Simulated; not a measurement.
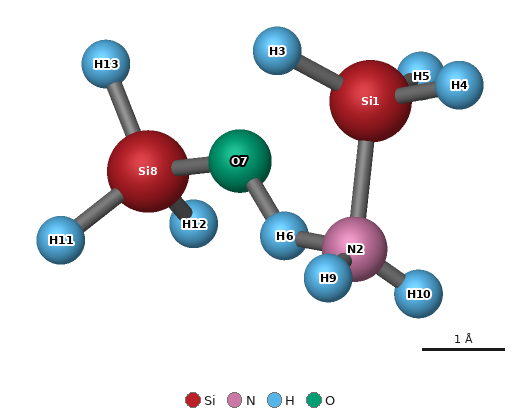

*The input geometry (ball-and-stick view, seen at a tilt; atoms are numbered from 1 in the order of the input).*

Bond lengths as drawn: H–N 1.01 to 1.22 Å, H–O 1.26 Å, H–Si 1.45 to 1.49 Å, N–Si 1.84 Å and O–Si 1.59 Å.

# Run report: Si2NH9O, geometry relaxation

The run: geometry relaxation of Si2NH9O. Method and program: RKS PBE0-D4/def2-SVP.

The input holds or restrains some coordinates. Forces given for the steps count only the free coordinates. Figures and captions count atoms from 1; the log counts them from 0 in places.

Input file:
```yaml
crystal:
  periodic: [false, false, false]
  atoms:
    - {symbol: Si, position_ang: [-1.011900, 0.173900, 1.315900]}
    - {symbol: N, position_ang: [0.089700, -1.277800, 1.065200]}
    - {symbol: H, position_ang: [-2.103700, 0.084600, 0.366900]}
    - {symbol: H, position_ang: [-1.632200, -0.202000, 2.615200]}
    - {symbol: H, position_ang: [-0.187200, 1.320400, 1.641500]}
    - {symbol: H, position_ang: [0.404600, -0.707400, 0.037900]}
    - {symbol: O, position_ang: [0.146000, 0.345600, -0.602200]}
    - {symbol: Si, position_ang: [0.800500, 0.851500, -1.964700]}
    - {symbol: H, position_ang: [-0.370100, -2.167600, 0.933900]}
    - {symbol: H, position_ang: [0.836300, -1.391900, 1.735900]}
    - {symbol: H, position_ang: [0.773300, -0.258500, -2.932100]}
    - {symbol: H, position_ang: [2.202000, 1.231800, -1.724000]}
    - {symbol: H, position_ang: [0.052700, 1.997400, -2.489400]}
basis:
  gaussian: {orbitals: def2-SVP}
hamiltonian: {xc: pbe0, dispersion: d4}
relax: {f_tol: 0.04, max_steps: 150, escape_saddle: false, constraints: [{distance: [0, 6]}, {distance: [1, 5]}, {distance: [0, 1]}, {distance: [5, 6]}]}
```

Machine: 8 threads of Arm Neoverse V2, 23 GiB of memory available, shared host.

Launched with:
```bash
dft run in.yaml --threads 8 --pin off --events-out ev --progress --plain --max-ram 19148MiB
```

What the program printed:
```
Functional definition: PBE0
  name "PBE0"
  cite "Adamo & Barone, J. Chem. Phys. 110, 6158 (1999) doi:10.1063/1.478522"
  cite "Perdew, Burke & Ernzerhof, Phys. Rev. Lett. 77, 3865 (1996) doi:10.1103/PhysRevLett.77.3865"
  parent pbe
  parameter a = 0.25
  parameter kappa = 0.804
  parameter beta = 0.06672455060314922
  exchange = (1 - a)*pbe_x(kappa = kappa, mu = beta*pi^2/3) + a*exact_x
  correlation = pbe_c(beta = beta)
1137 factors; integrals over basis functions are off by at most 5.4e-4 eV
mean field evaluation 1: about -19414.2151 eV, gradient 5.9e1 eV
mean field evaluation 2: about -19403.1594 eV, gradient 9.5e1 eV
mean field evaluation 4: about -19420.6260 eV, gradient 5.5e0 eV
mean field evaluation 8: about -19420.6950 eV, gradient 1.5e-2 eV
mean field -19420.69504372 eV, -713.6973790369 hartree, gradient 2.6e-5 eV, S^2 0.000000; 0 other end points of the search recorded, 0 dependent functions left out
the calculation of the forces begins
reference -19420.69507590 eV, -713.6973802195 hartree; 26, 26 occupied and 83, 83 virtual orbitals, 1137 factors
relax step   1: F+E_penalty+E_count = -19420.91061478 eV  Δ(F+E_penalty+E_count) = +0.000e0 eV  max|allowed force component| = 6.701e-1 eV/Å  Δτ_max = 0.0000 Å  (23 SCF iters, accepted)
  distance Si 0 - O 6 held at 2.247069 Å   reaction = +5.2921e-1 eV/Å
  distance N 1 - H 5 held at 1.216496 Å   reaction = +1.7426e-1 eV/Å
  distance Si 0 - N 1 held at 1.839512 Å   reaction = +9.3934e-2 eV/Å
  distance H 5 - O 6 held at 1.259131 Å   reaction = +1.0144e0 eV/Å
these checks for a lower state are left out or cut short: starts, cluster_reference, orbital_swaps, neighbouring_geometries, increment
1137 factors; integrals over basis functions are off by at most 5.9e-4 eV
mean field evaluation 16: about -19420.8347 eV, gradient 2.4e-2 eV
mean field -19420.84349898 eV, -713.7028346672 hartree, gradient 7.8e-5 eV, S^2 0.000000; 0 other end points of the search recorded, 0 dependent functions left out
[... from here on the field's lines of each further geometry are left out, up to the last ...]
relax step   2: F+E_penalty+E_count = -19421.05707642 eV  Δ(F+E_penalty+E_count) = -1.465e-1 eV  max|allowed force component| = 5.531e-1 eV/Å  Δτ_max = 0.1000 Å  (24 SCF iters, accepted)
relax step   3: F+E_penalty+E_count = -19421.07835758 eV  Δ(F+E_penalty+E_count) = -2.128e-2 eV  max|allowed force component| = 2.217e-1 eV/Å  Δτ_max = 0.0447 Å  (24 SCF iters, accepted)
relax step   4: F+E_penalty+E_count = -19421.09108841 eV  Δ(F+E_penalty+E_count) = -1.273e-2 eV  max|allowed force component| = 2.056e-1 eV/Å  Δτ_max = 0.0980 Å  (24 SCF iters, accepted)
relax step   5: F+E_penalty+E_count = -19421.09386417 eV  Δ(F+E_penalty+E_count) = -2.776e-3 eV  max|allowed force component| = 1.618e-1 eV/Å  Δτ_max = 0.0481 Å  (23 SCF iters, accepted)
relax step   6: F+E_penalty+E_count = -19421.09136092 eV  Δ(F+E_penalty+E_count) = +2.503e-3 eV  max|allowed force component| = 2.715e-1 eV/Å  Δτ_max = 0.1951 Å  (27 SCF iters, rejected (line search))
relax step   7: F+E_penalty+E_count = -19421.10079418 eV  Δ(F+E_penalty+E_count) = -6.930e-3 eV  max|allowed force component| = 2.179e-2 eV/Å  Δτ_max = 0.0841 Å  (24 SCF iters, accepted)
relax step   8: F+E_penalty+E_count = -19421.10093958 eV  Δ(F+E_penalty+E_count) = -1.454e-4 eV  max|allowed force component| = 1.087e-1 eV/Å  Δτ_max = 0.0833 Å  (24 SCF iters, accepted)
relax step   9: F+E_penalty+E_count = -19421.10125203 eV  Δ(F+E_penalty+E_count) = -3.125e-4 eV  max|allowed force component| = 9.794e-2 eV/Å  Δτ_max = 0.0262 Å  (27 SCF iters, accepted)
the calculation of the forces begins
reference -19420.88797699 eV, -713.7044692036 hartree; 26, 26 occupied and 83, 83 virtual orbitals, 1137 factors
relax step  10: F+E_penalty+E_count = -19421.10241378 eV  Δ(F+E_penalty+E_count) = -1.162e-3 eV  max|allowed force component| = 5.498e-3 eV/Å  Δτ_max = 0.0355 Å  (26 SCF iters, accepted)
```

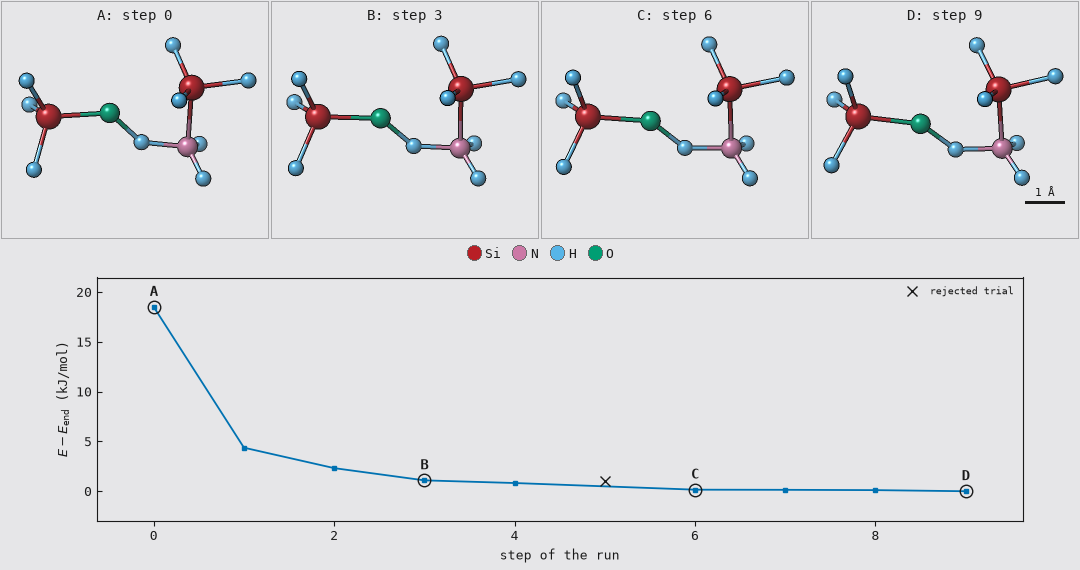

*Frames of the restrained relaxation (ball-and-stick view, seen at a tilt) above the curves, on which the letters mark them (the first geometry is step 0 here and step 1 in the log).*

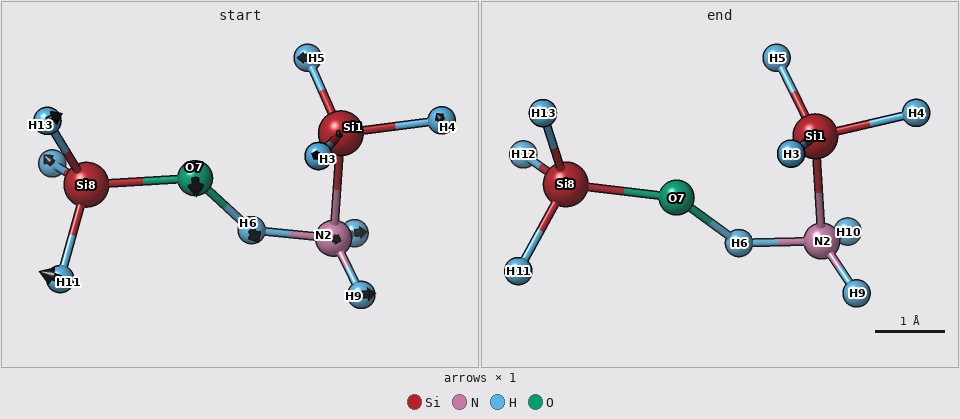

*Before (left) and after (right) the restrained relaxation, at one scale (ball-and-stick view, seen at a tilt). The black arrows give the displacements, at true length.*

The energy falls by 18.5 kJ/mol in 9 geometry steps. The largest force component goes from 0.67 to 0.0055 eV/Å. The line search rejected the trial step at point 5 (counted from 0) and went back. The largest move after the best rigid fit is that of H11, 0.35 Å. Largest moves by element: H 0.35 Å, O 0.30 Å, N 0.13 Å, Si 0.10 Å. Distances before and after: O7–Si8 1.594 → 1.637 Å, Si1–H3 1.449 → 1.483 Å, Si8–H11 1.473 → 1.502 Å, Si1–H4 1.488 → 1.517 Å. Among the angles that change: H6–O7–Si8 128.0° → 143.9°, H3–Si1–H5 128.6° → 121.6°, N2–Si1–H3 108.3° → 113.4°. (Atoms are counted from 1 in the order of the input.)

```
  distance Si 0 - O 6 held at 2.247069 Å   reaction = -1.4365e-1 eV/Å
  distance N 1 - H 5 held at 1.216496 Å   reaction = -1.6428e-1 eV/Å
  distance Si 0 - N 1 held at 1.839512 Å   reaction = -3.4393e-1 eV/Å
  distance H 5 - O 6 held at 1.259131 Å   reaction = +4.0127e-1 eV/Å
1137 factors; integrals over basis functions are off by at most 5.5e-4 eV
mean field -19420.88794486 eV, -713.7044680229 hartree, gradient 6.2e-6 eV, S^2 0.000000; 1 other end points of the search recorded, 0 dependent functions left out
the calculation of the forces begins
reference -19420.88797699 eV, -713.7044692036 hartree; 26, 26 occupied and 83, 83 virtual orbitals, 1137 factors
Total energy: -19421.10244590 eV, -713.7123507910 hartree
Atom 0 at    -0.953923     0.161281     1.241677 Å, force    -0.268802     0.291206     0.137298 eV/Å
Atom 1 at     0.074724    -1.361757     1.163922 Å, force     0.141157    -0.342156     0.128728 eV/Å
Atom 2 at    -2.082006     0.158632     0.278681 Å, force    -0.005498    -0.001493    -0.001438 eV/Å
Atom 3 at    -1.643573    -0.068549     2.573006 Å, force     0.001684     0.001088    -0.002574 eV/Å
Atom 4 at    -0.150056     1.383066     1.494401 Å, force     0.000755    -0.001025    -0.003382 eV/Å
Atom 5 at     0.468848    -0.928942     0.097527 Å, force    -0.016489     0.372503    -0.385430 eV/Å
Atom 6 at     0.263221     0.067049    -0.644855 Å, force     0.147707    -0.318527     0.119873 eV/Å
Atom 7 at     0.799897     0.859622    -1.972449 Å, force    -0.001615    -0.004919     0.004120 eV/Å
Atom 8 at    -0.459424    -2.229859     1.130246 Å, force    -0.001887     0.000687    -0.001472 eV/Å
Atom 9 at     0.764569    -1.440496     1.910650 Å, force     0.004816     0.000442     0.004447 eV/Å
Atom 10 at     0.826604    -0.026327    -3.184852 Å, force     0.000362     0.002156    -0.001527 eV/Å
Atom 11 at     2.190179     1.406343    -1.806345 Å, force    -0.002579    -0.001772     0.003177 eV/Å
Atom 12 at    -0.099059     2.019937    -2.281610 Å, force     0.000389     0.001811    -0.001820 eV/Å
Dipole moment:     0.058773    -0.653127     0.568126 e Å
```

Trajectory as extended XYZ (Å, eV, eV/Å), 10 frames, from step=1 to step=10:
```
13
Properties=species:S:1:pos:R:3:forces:R:3 step=1 energy=-19420.91062
Si   -1.0119    0.1739    1.3159    0.2253  -0.5527   0.2055
N     0.0897   -1.2778    1.0652    0.1304  -0.0596  -0.1442
H    -2.1037    0.0846    0.3669   -0.5656   0.1735  -0.3784
H    -1.6322   -0.2020    2.6152   -0.2676  -0.0217   0.4201
H    -0.1872    1.3204    1.6415    0.1963   0.6635   0.1316
H     0.4046   -0.7074    0.0379   -0.0761   0.5084  -0.3912
O     0.1460    0.3456   -0.6022   -0.4842  -0.9644   1.4863
Si    0.8005    0.8515   -1.9647    0.3130   0.1060  -0.4537
H    -0.3701   -2.1676    0.9339   -0.2376  -0.3463   0.0065
H     0.8363   -1.3919    1.7359    0.2555  -0.0286   0.3351
H     0.7733   -0.2585   -2.9321    0.1000  -0.2706  -0.6375
H     2.2020    1.2318   -1.7240    0.6178   0.2724  -0.1915
H     0.0527    1.9974   -2.4894   -0.2070   0.5200  -0.3886
13
Properties=species:S:1:pos:R:3:forces:R:3 step=2 energy=-19421.05708
Si   -1.0044    0.1478    1.3303   -0.2677   0.0956   0.3056
N     0.0953   -1.3058    1.0822    0.0969  -0.2421   0.0855
H    -2.1390    0.1214    0.3890   -0.1113   0.0623  -0.1068
H    -1.6588   -0.1943    2.6459   -0.0147  -0.0824   0.1017
H    -0.2244    1.3539    1.6636    0.0476   0.1614  -0.0041
H     0.4100   -0.7370    0.0539   -0.0207   0.4794  -0.4427
O     0.1528    0.3148   -0.5887    0.0110  -0.7053   0.6076
Si    0.8066    0.8474   -1.9674    0.2841   0.1891  -0.5531
H    -0.3779   -2.1983    0.9629   -0.0739  -0.0775   0.0328
H     0.8376   -1.4168    1.7686    0.0376  -0.0057   0.1060
H     0.8042   -0.2211   -3.0195    0.0108  -0.0451  -0.0898
H     2.2331    1.2737   -1.7977    0.1006   0.0420  -0.0065
H     0.0649    2.0145   -2.5230   -0.1003   0.1285  -0.0361
13
Properties=species:S:1:pos:R:3:forces:R:3 step=3 energy=-19421.07836
Si   -1.0015    0.1461    1.3275   -0.3303   0.2426   0.2658
N     0.0919   -1.3148    1.0948    0.1369  -0.3786   0.1549
H    -2.1426    0.1509    0.3778    0.0165   0.0078   0.0474
H    -1.6448   -0.2215    2.6517    0.0013   0.0291  -0.0297
H    -0.2337    1.3762    1.6467   -0.0379  -0.0292   0.0101
H     0.4215   -0.7648    0.0610   -0.0293   0.4853  -0.4344
O     0.1679    0.2850   -0.5862    0.2701  -0.4837   0.0536
Si    0.8117    0.8499   -1.9771    0.0865   0.1052  -0.2217
H    -0.3968   -2.2047    0.9940    0.0031   0.0297   0.0337
H     0.8214   -1.4217    1.8000   -0.0439   0.0001   0.0026
H     0.8161   -0.2009   -3.0576   -0.0130   0.0339   0.0442
H     2.2427    1.2946   -1.8214   -0.0495  -0.0089   0.0186
H     0.0462    2.0256   -2.5112   -0.0105  -0.0333   0.0550
13
Properties=species:S:1:pos:R:3:forces:R:3 step=4 energy=-19421.09109
Si   -0.9815    0.1505    1.2973   -0.3307   0.2659   0.1833
N     0.0864   -1.3364    1.1175    0.0900  -0.0917   0.0646
H    -2.1205    0.1596    0.3462    0.0101   0.0060   0.0194
H    -1.6423   -0.1723    2.6230   -0.0046   0.0117   0.0011
H    -0.2032    1.3769    1.6001   -0.0054  -0.0074  -0.0023
H     0.4470   -0.8247    0.0743   -0.0529   0.4284  -0.4423
O     0.2065    0.2050   -0.6092    0.1814  -0.4812   0.2361
Si    0.8090    0.8540   -1.9783    0.1110   0.0585  -0.2056
H    -0.4269   -2.2097    1.0419   -0.0455  -0.1687   0.0179
H     0.7907   -1.4237    1.8446    0.0979  -0.0857   0.1211
H     0.8222   -0.1409   -3.1054    0.0089   0.0046  -0.0013
H     2.2230    1.3417   -1.8205   -0.0088  -0.0011   0.0052
H    -0.0103    2.0199   -2.4314   -0.0513   0.0605   0.0029
13
Properties=species:S:1:pos:R:3:forces:R:3 step=5 energy=-19421.09386
Si   -0.9745    0.1536    1.2925   -0.3361   0.2734   0.1793
N     0.0895   -1.3379    1.1275    0.0932  -0.1535   0.0908
H    -2.1073    0.1666    0.3346    0.0062   0.0044   0.0082
H    -1.6490   -0.1606    2.6132   -0.0013   0.0016   0.0078
H    -0.1971    1.3790    1.6016    0.0060  -0.0074  -0.0136
H     0.4641   -0.8303    0.0873    0.0149   0.4535  -0.4109
O     0.2282    0.1945   -0.6052    0.1751  -0.4580   0.2011
Si    0.8068    0.8541   -1.9818    0.0779   0.0441  -0.1447
H    -0.4277   -2.2058    1.0221   -0.0773  -0.1618   0.0233
H     0.7672   -1.4486    1.8783    0.0788  -0.0443   0.0488
H     0.8169   -0.1356   -3.1135    0.0099   0.0029   0.0035
H     2.2157    1.3584   -1.8366   -0.0033  -0.0015  -0.0019
H    -0.0327    2.0126   -2.4199   -0.0439   0.0467   0.0083
13
Properties=species:S:1:pos:R:3:forces:R:3 step=6 energy=-19421.09136 accepted=F
Si   -0.9444    0.1610    1.2370   -0.1879   0.3614   0.1682
N     0.0760   -1.3683    1.1760    0.1475  -0.3606   0.3043
H    -2.0637    0.1773    0.2642   -0.0120  -0.0224  -0.0072
H    -1.6468   -0.0581    2.5705    0.0378   0.0113  -0.0958
H    -0.1243    1.3752    1.4819   -0.0463  -0.0123   0.0441
H     0.5204   -0.9293    0.1321   -0.0059   0.3969  -0.3692
O     0.3127    0.0569   -0.6226    0.2402  -0.0598  -0.2893
Si    0.7921    0.8653   -1.9794   -0.0869  -0.1804   0.2715
H    -0.4797   -2.2169    1.0778   -0.0013  -0.0662  -0.0056
H     0.6975   -1.4882    1.9802   -0.0524   0.0217  -0.1601
H     0.8405   -0.0316   -3.1892   -0.0838   0.0569   0.0670
H     2.1731    1.4499   -1.8618   -0.0424   0.0133   0.0504
H    -0.1534    2.0069   -2.2667    0.0934  -0.1598   0.0218
13
Properties=species:S:1:pos:R:3:forces:R:3 step=7 energy=-19421.10079
Si   -0.9648    0.1593    1.2670   -0.2786   0.2753   0.1618
N     0.0776   -1.3517    1.1474    0.1392  -0.3776   0.1368
H    -2.0893    0.1711    0.2995    0.0030  -0.0002  -0.0013
H    -1.6567   -0.1156    2.5886    0.0006   0.0034  -0.0055
H    -0.1726    1.3800    1.5567    0.0005  -0.0008  -0.0042
H     0.4731   -0.8829    0.0968   -0.0238   0.4187  -0.3870
O     0.2652    0.1358   -0.6135    0.1763  -0.3441   0.0748
Si    0.8050    0.8587   -1.9795   -0.0040  -0.0013   0.0146
H    -0.4484   -2.2231    1.0778    0.0079   0.0186   0.0180
H     0.7660   -1.4503    1.8937   -0.0174  -0.0023  -0.0028
H     0.8178   -0.0873   -3.1465   -0.0001   0.0043  -0.0055
H     2.2032    1.3912   -1.8400    0.0020   0.0047  -0.0037
H    -0.0761    2.0149   -2.3478   -0.0055   0.0014   0.0041
13
Properties=species:S:1:pos:R:3:forces:R:3 step=8 energy=-19421.10094
Si   -0.9470    0.1629    1.2416   -0.3005   0.2771   0.1231
N     0.0692   -1.3687    1.1693    0.1233  -0.3746   0.1479
H    -2.0574    0.1740    0.2586   -0.0223  -0.0034   0.0091
H    -1.6593   -0.0741    2.5618    0.0165   0.0190  -0.0264
H    -0.1429    1.3808    1.5075    0.0104  -0.0002   0.0161
H     0.4788   -0.9355    0.1090    0.0052   0.3656  -0.3844
O     0.2978    0.0701   -0.6269    0.2086  -0.2333  -0.0274
Si    0.8029    0.8614   -1.9737   -0.1087  -0.0481   0.0813
H    -0.4737   -2.2330    1.1338    0.0312   0.0523  -0.0079
H     0.7501   -1.4516    1.9244   -0.0001  -0.0051  -0.0176
H     0.8149   -0.0262   -3.1874    0.0084  -0.0020   0.0418
H     2.1866    1.4317   -1.8406    0.0006  -0.0156   0.0189
H    -0.1200    2.0082   -2.2774    0.0273  -0.0317   0.0255
13
Properties=species:S:1:pos:R:3:forces:R:3 step=9 energy=-19421.10125
Si   -0.9527    0.1604    1.2398   -0.2494   0.3221   0.1621
N     0.0727   -1.3648    1.1612    0.0981  -0.3754   0.1452
H    -2.0782    0.1680    0.2733    0.0162  -0.0037  -0.0244
H    -1.6559   -0.0688    2.5648    0.0066  -0.0286  -0.0089
H    -0.1479    1.3765    1.5143    0.0034   0.0100  -0.0200
H     0.4774   -0.9283    0.1003   -0.0058   0.3876  -0.3794
O     0.2919    0.0810   -0.6294    0.1188  -0.2924   0.0689
Si    0.8004    0.8636   -1.9768   -0.0029  -0.0690   0.0979
H    -0.4660   -2.2309    1.1265    0.0226   0.0192  -0.0077
H     0.7586   -1.4462    1.9114    0.0004   0.0019  -0.0009
H     0.8230   -0.0434   -3.1752   -0.0220   0.0377   0.0001
H     2.1901    1.4169   -1.8324   -0.0054   0.0168  -0.0110
H    -0.1134    2.0161   -2.2778    0.0194  -0.0262  -0.0218
13
Properties=species:S:1:pos:R:3:forces:R:3 step=10 energy=-19421.10241
Si   -0.9539    0.1613    1.2417   -0.2688   0.2912   0.1373
N     0.0747   -1.3618    1.1639    0.1412  -0.3422   0.1287
H    -2.0820    0.1586    0.2787   -0.0055  -0.0015  -0.0014
H    -1.6436   -0.0685    2.5730    0.0017   0.0011  -0.0026
H    -0.1501    1.3831    1.4944    0.0008  -0.0010  -0.0034
H     0.4688   -0.9289    0.0975   -0.0165   0.3725  -0.3854
O     0.2632    0.0670   -0.6449    0.1477  -0.3185   0.1199
Si    0.7999    0.8596   -1.9724   -0.0016  -0.0049   0.0041
H    -0.4594   -2.2299    1.1302   -0.0019   0.0007  -0.0015
H     0.7646   -1.4405    1.9106    0.0048   0.0004   0.0044
H     0.8266   -0.0263   -3.1849    0.0004   0.0022  -0.0015
H     2.1902    1.4063   -1.8063   -0.0026  -0.0018   0.0032
H    -0.0991    2.0199   -2.2816    0.0004   0.0018  -0.0018
```

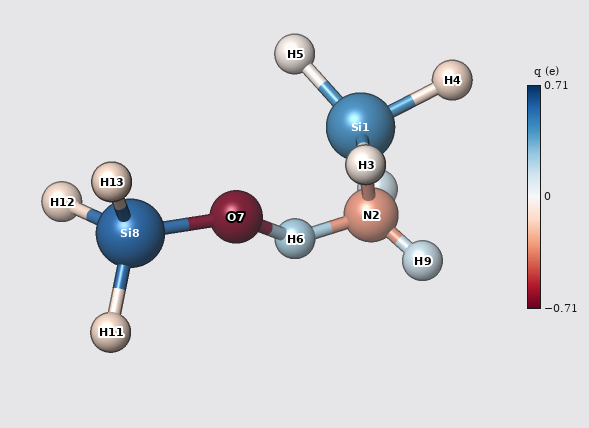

*Mulliken charges, as the colour of each atom (ball-and-stick view, seen at a tilt; atoms are numbered from 1 in the order of the input).*

By element: Si +0.46 to +0.57, N −0.35, H −0.14 to +0.26 and O −0.67 e.

Summary:

| quantity | value |
| --- | --- |
| outcome | converged under the restraints of the input |
| total energy | −19421.1024 eV |
| mean-field energy | −19420.8880 eV |
| dispersion energy | −0.2145 eV |
| SCF solution under orbital rotations | stable |
| largest force (length of the vector) at the end, held atoms and coordinates included | 0.536 eV/Å |
| dipole moment | 4.17 D |
| wall time | 9.5 s (CPU time 56 s) |
| peak memory | 0.25 GiB |
